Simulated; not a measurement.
Input file:

```
crystal:
  lattice:
    - [3.8966246552, 0.0, 0.0]
    - [0.0, 3.8966246552, 0.0]
    - [0.0, 0.0, 20.1478732958]
  atoms:
    - { symbol: Ag, position: [0.0, 0.0, 0.1985321201] }
    - { symbol: Cl, position: [0.5, 0.5, 0.1985321201] }
    - { symbol: Ag, position: [0.5, 0.5, 0.3337564355] }
    - { symbol: Cl, position: [0.0, 0.0, 0.3398807008] }
    - { symbol: F, position: [0.0, 0.5, 0.4639632759], spin: 1.0 }
basis:
  ecutwfc: 420
kpoints:
  mp_grid: { grid: [7, 7, 1] }
hamiltonian:
  xc: pbe
  dispersion: d3bj
scf:
  occupations: { method: gaussian, width: 0.05 }
output:
  forces: true
  eigenvalues: true
  populations: true
  write_density: true
  write_potential: true
  elf: true
  volumetric_format: npy
magnetization:
  spin_polarized: true
efield:
  axis: 3
  dipole_correction: true
  ramp_width: 0.04
```

Launched as:

```sh
dft run input.yaml --threads 1 --pin off --max-ram 3072MiB --backend cpu --events-out ev --progress --plain --runs-dir out
```

Not relaxed (largest force 0.6 eV/Å); spin-polarised.

These are results of DFT PBE+D3(BJ), scalar-relativistic, plane waves, PAW, not measurements.

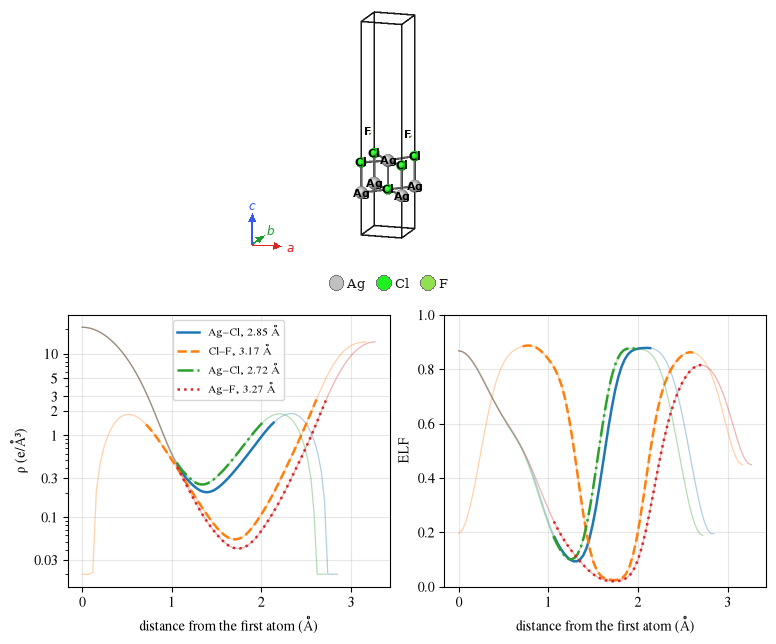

Ag₂Cl₂F (slab). Valence charge density (pseudo) and ELF along straight lines between neighbouring atoms. Thin, pale parts lie inside the atomic spheres. The structure is drawn too.

Core electrons are frozen (PAW), and the valence fields are smoothed inside the atomic spheres.

> What can be read from the curves?

Ag–Cl (2.85 Å): the density is about 0.2 e/Å³ at the midpoint; the ELF peaks at about 0.90 in the valence shell of Cl, 0.7 Å from its nucleus, and drops to about 0.10 between the two atoms (no localised pair shows between them).
Cl–F (3.17 Å): ρ is about 0.06 e/Å³ halfway; the ELF is about 0.05 at the midpoint; no shared electron pair shows on this line.
Ag–Cl (2.72 Å): the density is about 0.25 e/Å³ at the midpoint; the ELF peaks at about 0.90 in the valence shell of Cl, 0.8 Å from its nucleus, and drops to about 0.10 between the two atoms; no localised pair shows between them.
Ag–F (3.27 Å): ρ at the midpoint is about 0.04 e/Å³; the ELF is about 0 at the midpoint; no localised pair shows between them.

Time and hardware: the PBE+D3(BJ) single point behind this (5 atoms in its input) needed 62 s of wall time on one thread of Intel Xeon Platinum 8259CL (Skylake/Cascade Lake), with a peak memory of 0.66 GiB. The host was shared, so the time is rough. The program was a development build.
